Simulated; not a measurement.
# Rb_Mg (0) in a 56-atom cell of MgSc2S4 (Fd-3m), part 2 of 3

Wanted: the geometry of Rb_Mg at charge 0 in MgSc2S4 (Fd-3m), and the states that it brings. We take a cell of 56 host atoms with 1 Mg taken out and 1 Rb put in.

Plane-wave PAW DFT, PBEsol; relaxation and single points of a defect supercell.

So far: The structure; Relaxation, PBEsol.

**2. Relaxation, PBEsol (continued)**

Level of this step: plane-wave PAW DFT, PBEsol; relaxation of all atoms of a defect supercell.

Step by step:

| step | energy less that of the first step (eV) | largest force component (eV/Å) |
| --- | --- | --- |
| 1 | 0.0000 | 2.9998 |
| 2 | -2.1832 | 1.2872 |
| 3 | -3.0156 | 0.2262 |
| 4 | -3.0681 | 0.2754 |
| 5 | -3.0998 | 0.0410 |
| 6 | -3.1069 | 0.0384 |
| 7 | -3.1143 | 0.0462 |
| 8 | -3.1155 | 0.0162 |
| 9 | -3.1155 | 0.0162 |

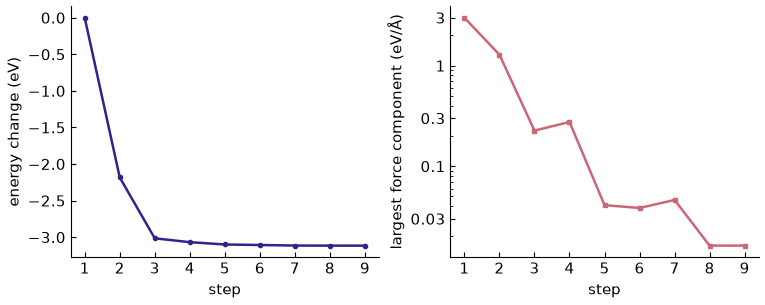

Energy and largest force along the relaxation.

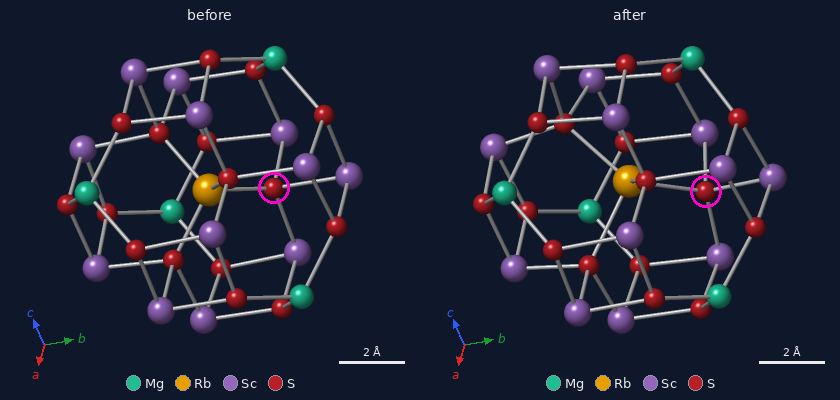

Before and after: the atoms that start within 5 Å of the centre. S54, which moves most, is ringed if it is among them.

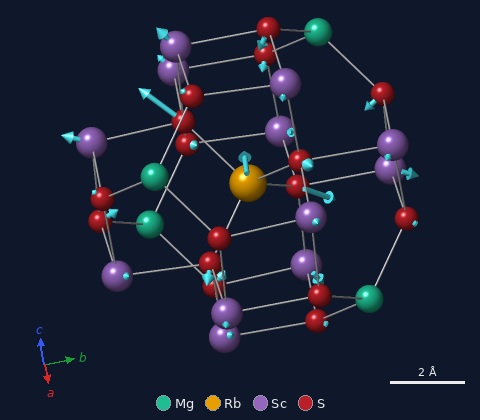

Displacements in the relaxation from the typed sites near the centre, exaggerated, the mean shift taken out; the longest in the cell stands for 0.51 Å.

The atoms that moved most (Å, from the sites as typed, ahead of the random displacement, the mean shift of all atoms taken out):

| atom | dx | dy | dz | length |
| --- | --- | --- | --- | --- |
| S54 | -0.182 | 0.325 | -0.346 | 0.508 |
| S38 | -0.174 | -0.340 | 0.319 | 0.498 |
| Rb6 | -0.397 | 0.028 | 0.018 | 0.399 |
| S42 | 0.204 | 0.070 | 0.074 | 0.228 |
| Sc22 | -0.011 | 0.094 | -0.193 | 0.215 |
| Sc21 | -0.011 | -0.188 | 0.095 | 0.211 |
| Sc9 | -0.008 | 0.172 | -0.102 | 0.200 |
| Sc10 | -0.005 | -0.103 | 0.167 | 0.196 |

The largest force component ends at 0.0162 eV/Å, within the tolerance of 0.02 eV/Å. The energy fell by 3.12 eV, counted from the randomly displaced start.

Neighbours of Rb6 at the end:

| atom | distance (Å) |
| --- | --- |
| S54 | 2.733 |
| S38 | 2.735 |
| S42 | 2.878 |
| S26 | 2.893 |
| S32 | 3.913 |
| S36 | 3.957 |
| Sc16 | 4.116 |
| Sc20 | 4.116 |
| S49 | 4.131 |
| S46 | 4.136 |

**3. Levels and charges at this geometry**

Defect states can disperse in a cell of this size, so the energy is taken again at a 2×2×2 shifted mesh, on the relaxed structure. This run also reports how far each state near the gap is spread, and the spin density at the nuclei.

The sampling is now a 2×2×2 shifted mesh.

File q0_M1.point/input.yaml:

```yaml
crystal:
  checkpoint: "../q0_M1.relax.run"
  host: checkpoint
basis:
  ecutwfc: 420
  xc_grid: 2
hamiltonian:
  xc: pbesol
kpoints:
  mp_grid: { grid: [2, 2, 2], shift: [0.5, 0.5, 0.5] }
magnetization:
  spin_polarized: true
  initial_magnetization: 1
  spin_locking: { lock_magnetization: hard }
scf:
  occupations: { method: fermi_dirac, width: 0.01 }
  max_iter: 60
output:
  forces: true
  eigenvalues: true
  charged_corrections:
    epsilon: 6.61
    static_epsilon: 15.67
    defect_position: [0.25, 0.75, 0.75]
  eigenstates: { localisation: true }
  populations: true
  efg: {}
  band_densities: [{ bands: [v1, v1] }, { bands: [c1, c1] }]
  write_density: true
  write_potential: true
  volumetric_format: npy
checkpoint:
  read: "../q0_M1.relax.run"
  write: "../q0_M1.point.run"
  compress: false
  write_wavefunctions: false
  write_every: 100000
```

Started as:

```console
$ dft run input.yaml --threads 4 --pin off --max-ram 7536MiB --backend cpu --events-out ev --progress --plain --runs-dir out
```

Numbers of over 12 decimals in the logs are rounded to 6 here.

The log of the run:

```text
[...]
crystal.checkpoint: the structure is that of <dir>, a `relax` run, at its step 9: its result, under pbesol at a charge of 0 e; 56 atoms read, 0 with a starting moment; crystal.structure_sha256 for this input is
Rb: output.efg is read without spin–orbit coupling, which moves field gradients at and beside such atoms by some per cent and up to a factor of two; PAW files take it under magnetization.noncollinear and magnetization.spin_orbit
[...]
Crystal: 56 atoms, lattice volume = 1184.527 Å³
Basis set: ecut = 420 eV, 23031 PW (Γ), exchange–correlation on 144×144×144 points (8 copies of the dense FFT grid, shifted against one another)
Bands: 280, of which v1, the nominal top of the filled ones, is band 224 counted from 1 (223 counted from 0)
Symmetry: 1 space group operations
[...]
k-points: 4 of 8 (time reversal used)
[...]
Starting moments: Σ|m| = 1 μB on 56 of 56 sites; this step starts from the density that it was given
[...]
SCF iter   8: F=-78798.781852 eV  HF=-78798.781852 eV  |F-HF|=3.33e-9  |Δ(HF+E_count)|=   2.91e-8  Δρ=3.35e-7 (↑2.74e-7 ↓3.35e-7)  dr2=9.19e-9  dr2_m=4.71e-11  M=1.000 μB ∫|m|=1.073 μB  ethr=1.18e-11  ⟨swp⟩=7.0  Hψ=11846  notcnv=0
SCF 1 converged in 8 iterations: F = -78798.781852 eV  dr2 = 9.19e-9
[...]
SCF converged after 8 iterations
Stability checked in part: among states of this total moment the steps that led to this state did not find it unstable. No probe was made; neither looks for a lower state of another moment (fixed_total_moment; see scf.lower_state_search)
Magnetization: 1.0000 μB (224.0000 up, 223.0000 down)
Absolute magnetization: 1.0755 μB (∫|ρ↑−ρ↓|, with the PAW one-centre terms)
[...]
Per-site moments (μB) at R_I (Å): [(0.000286058, 1.002682), (0.000281985, 1.002406), (0.000455179, 1.001563), [... 53 left out ...]
Free energy (F): -78798.781852 eV
[...]
Internal energy: -78798.781305 eV  (E = F + TS)
E sigma→0 (E₀):  -78798.781578 eV
Entropy (-TS):   -0.000547 eV (-0.010 meV/atom)
Fermi energy:    6.050223 (↑ 7.019210, ↓ 5.999391) eV
[...]
--- Forces (eV/Å), atoms counted from 1 ---
  atom   1  Mg    -0.02106716    -0.00619588    -0.00175426
  atom   2  Mg    -0.03020118    -0.00703695    -0.01094928
  [... 3 atoms left out ...]
  atom   6  Rb     0.08997117     0.01393851     0.01600950
  [... 19 atoms left out ...]
  atom  26  S      0.01553094    -0.01115790    -0.01289992
  [... 5 atoms left out ...]
  atom  32  S     -0.05335155     0.02132303     0.02287655
  [... 5 atoms left out ...]
  atom  38  S     -0.02740355    -0.01100406     0.03064175
  [... 3 atoms left out ...]
  atom  42  S     -0.03139718    -0.00987689    -0.01317663
  [... 2 atoms left out ...]
  atom  45  S      0.02385998    -0.01131082    -0.01430016
  atom  46  S      0.03234420     0.00901484    -0.01751914
  [... 2 atoms left out ...]
  atom  49  S      0.03485194    -0.01372391     0.00742220
  atom  50  S      0.01971840    -0.01587420    -0.00942310
  [... 3 atoms left out ...]
  atom  54  S     -0.02452115     0.02859799    -0.01038656
  [... 2 atoms left out ...]
  max |Σ_I F_I| component: 4.18e-6 eV/Å
--- PAW observables at the nuclei: V_zz in 10²¹ V/m², potentials from the cell's mean, atoms counted from 1 ---
  [... 10 lines on atoms farther from the defect left out ...]
  atom   6  Rb V_zz =    +1.902157   η = 0.1353   by run symmetry: allowed
            electrostatic potential = -5307.069550 V   contact ρ = 361350.501021 e/Å³   contact ρ_s (e/Å³): all electrons +0.013687, valence +0.019732
  [... 38 lines on atoms farther from the defect left out ...]
  atom  26  S  V_zz =    -0.924640   η = 0.0959   by run symmetry: allowed
[...]
atom  32  S  V_zz =    +1.021016   η = 0.8771   by run symmetry: allowed
[...]
atom  38  S  V_zz =    +2.712606   η = 0.2757   by run symmetry: allowed
[...]
atom  42  S  V_zz =    -0.886643   η = 0.1919   by run symmetry: allowed
[...]
atom  45  S  V_zz =    +1.859544   η = 0.9387   by run symmetry: allowed
[...]
atom  46  S  V_zz =    +1.828669   η = 0.9674   by run symmetry: allowed
[...]
atom  49  S  V_zz =    +1.801111   η = 0.9585   by run symmetry: allowed
[...]
atom  50  S  V_zz =    +1.838590   η = 0.9239   by run symmetry: allowed
[...]
atom  54  S  V_zz =    +2.949894   η = 0.2552   by run symmetry: allowed
[...]
--- Band table (eV; the first three rows and the last of 8) ---
[...]
[... further k-points left out ...]
--- Löwdin populations: 56 sites ---
  site symbol       q [e]    m [muB]
     0     Mg      8.5551    -0.0005
     1     Mg      8.5557    -0.0005
  [... 3 atoms left out ...]
     5     Rb      8.2650     0.0131
  [... 19 atoms left out ...]
    25      S      6.5294     0.0141
  [... 5 atoms left out ...]
    31      S      6.7233     0.0218
  [... 5 atoms left out ...]
    37      S      6.4839     0.1351
  [... 3 atoms left out ...]
    41      S      6.5239     0.0162
  [... 2 atoms left out ...]
    44      S      6.7063     0.0215
    45      S      6.7069     0.0215
  [... 2 atoms left out ...]
    48      S      6.7078     0.0217
    49      S      6.7063     0.0217
  [... 3 atoms left out ...]
    53      S      6.4816     0.1428
  [... 2 atoms left out ...]
  spilling = 0.004916 (of n_electrons = 447.000000)
--- Band densities, each state counted as filled ---
  window                                       electrons  max residual (eV)  cut levels
  bands: [v1, v1]                    1.000000 + 1.000000             1.5e-4           0
  bands: [c1, c1]                    1.000000 + 1.000000             2.1e-4           0
```

The job ended after 2.6 min (4 threads of Intel Xeon 6975P-C (Granite Rapids), shared host; peak memory 6.3 GiB).

Under PBEsol at a 2×2×2 shifted mesh the largest force component on this structure is 0.09 eV/Å.

States next to the filling edge at the first k-point, on the run's own zero (eigenstates.tsv). The participation number counts the atoms that a state is spread over, of 56; bands count from 0.

| spin | band | energy (eV) | occupation | participation | largest share on | share |
| --- | --- | --- | --- | --- | --- | --- |
| down | 217 | 5.437 | 1.00 | 30.4 | S31 | 0.07 |
| down | 218 | 5.551 | 1.00 | 10.8 | S42 | 0.26 |
| down | 219 | 5.581 | 1.00 | 32.6 | S41 | 0.05 |
| down | 220 | 5.707 | 1.00 | 25.9 | S42 | 0.08 |
| down | 221 | 5.784 | 1.00 | 23.2 | S42 | 0.09 |
| down | 222 | 5.950 | 0.99 | 32.9 | S26 | 0.06 |
| down | 223 | 6.160 | 0.00 | 17.0 | S54 | 0.14 |
| down | 224 | 8.000 | 0.00 | 26.6 | Sc23 | 0.09 |
| down | 225 | 8.008 | 0.00 | 28.3 | Sc23 | 0.07 |
| down | 226 | 8.010 | 0.00 | 27.3 | Sc15 | 0.07 |
| down | 227 | 8.236 | 0.00 | 27.9 | Sc14 | 0.07 |
| up | 218 | 5.532 | 1.00 | 10.5 | S42 | 0.26 |
| up | 219 | 5.558 | 1.00 | 32.5 | S41 | 0.05 |
| up | 220 | 5.672 | 1.00 | 27.4 | S42 | 0.08 |
| up | 221 | 5.755 | 1.00 | 22.9 | S42 | 0.09 |
| up | 222 | 5.915 | 1.00 | 33.8 | S26 | 0.06 |
| up | 223 | 6.058 | 1.00 | 20.3 | S54 | 0.11 |
| up | 224 | 7.994 | 0.00 | 26.6 | Sc23 | 0.08 |
| up | 225 | 8.005 | 0.00 | 28.2 | Sc23 | 0.07 |
| up | 226 | 8.007 | 0.00 | 27.4 | Sc15 | 0.07 |
| up | 227 | 8.232 | 0.00 | 28.0 | Sc14 | 0.07 |
| up | 228 | 8.251 | 0.00 | 27.6 | Sc24 | 0.08 |

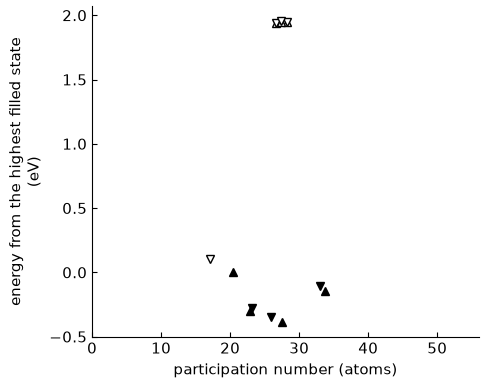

States next to the filling edge at the first k-point: energy against spread. Filled marks are occupied, open marks empty; triangles up and down are the spins.

Valence electrons by atom (Löwdin), nearest atoms first, with the excess over far atoms of the same element, which can also hold differences between inequivalent host sites (the log counts sites from 0):

| atom | distance from the centre (Å) | electrons | excess |
| --- | --- | --- | --- |
| Rb6 | 0.40 | 8.265 | - |
| S26 | 2.62 | 6.529 | -0.158 |
| S42 | 2.64 | 6.524 | -0.163 |
| S38 | 2.93 | 6.484 | -0.203 |
| S54 | 2.93 | 6.482 | -0.206 |
| S46 | 4.25 | 6.707 | 0.020 |
| S49 | 4.25 | 6.708 | 0.021 |
| S45 | 4.28 | 6.706 | 0.019 |

The largest moments in the atoms' spheres: S54 0.10, S38 0.09, S37 0.05, S53 0.05, S44 0.03, S43 0.03 μB.

Contact couplings A = (2/3) μ0 ge μB gN μN ρs / (2S h), for each element's most abundant magnetic isotope:

| atom | isotope | distance from the centre (Å) | contact spin density (e/Å³) | A (MHz) |
| --- | --- | --- | --- | --- |
| S54 | 33S | 2.93 | 0.0827 | 4.2 |
| S38 | 33S | 2.93 | 0.0789 | 4.0 |
| Sc19 | 45Sc | 6.94 | -0.0208 | -3.4 |
| Sc22 | 45Sc | 4.59 | -0.0205 | -3.3 |
| Sc15 | 45Sc | 6.94 | -0.0203 | -3.3 |
| Sc9 | 45Sc | 4.57 | -0.0201 | -3.2 |
| Sc21 | 45Sc | 4.60 | -0.0198 | -3.2 |
| Sc10 | 45Sc | 4.57 | -0.0194 | -3.1 |
| Sc16 | 45Sc | 4.47 | -0.0160 | -2.6 |
| Sc20 | 45Sc | 4.47 | -0.0152 | -2.5 |

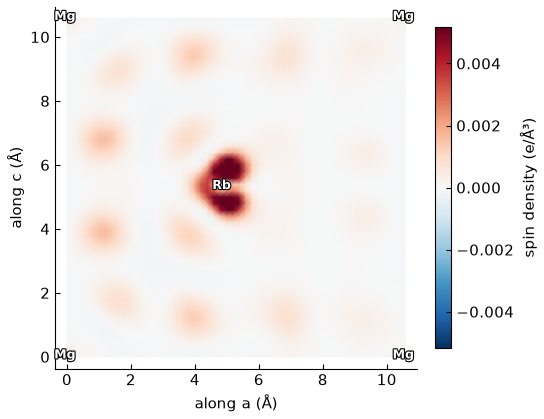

Spin density in the ac plane at fractional y = 0.750, through the centre, with atoms of Rb and Mg within 0.45 Å of it.

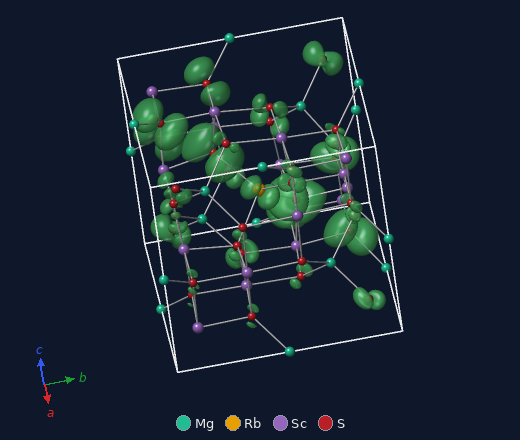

Surfaces of spin density = ±0.0045 e/Å³, which hold about 50 % of the integral of its size. The two colours are the two signs.

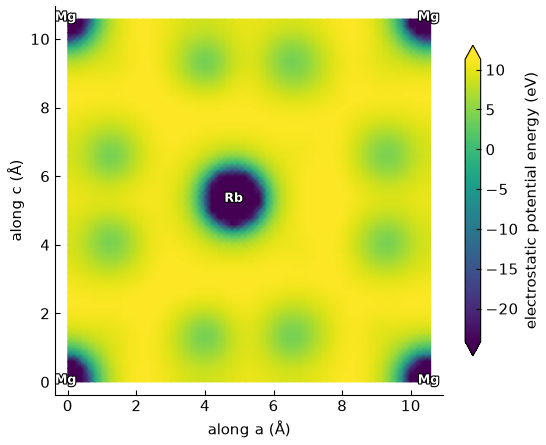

Electrostatic potential energy in the ac plane at fractional y = 0.750, through the centre, with atoms of Rb and Mg within 0.45 Å of it. With pseudopotentials it is smooth inside the atoms' cores, unlike the true potential.

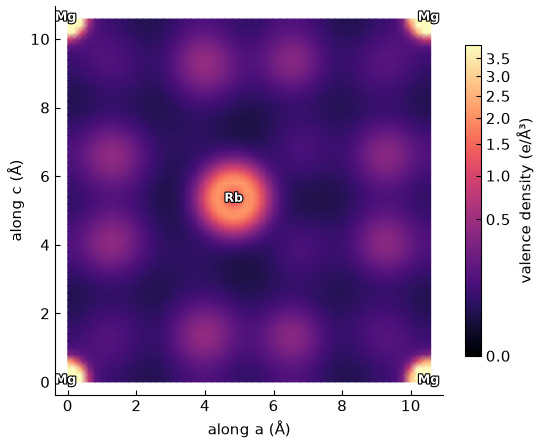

Valence density in the ac plane at fractional y = 0.750, through the centre, with atoms of Rb and Mg within 0.45 Å of it. It is the smooth field of the valence electrons, not physical close to the nuclei. The colour scale is stretched toward low values.

[end of part 2 of 3]

[Logs are printed without paths, hosts, clocks, repeated set-up lines and the standing remarks that a program may print on its own settings, such as how far it seeks lower states.]

[Hosts, paths, dates, database ids (printed as entryN), source tags and the programs' standing remarks are cut or masked in the printed files.]

[A defect's name tells the site on which it was built; relaxed atoms can leave that site.]

[For some hosts the program warned that the k-mesh of the response run may be too coarse for force constants and the static dielectric constant; such warnings are not shown here.]
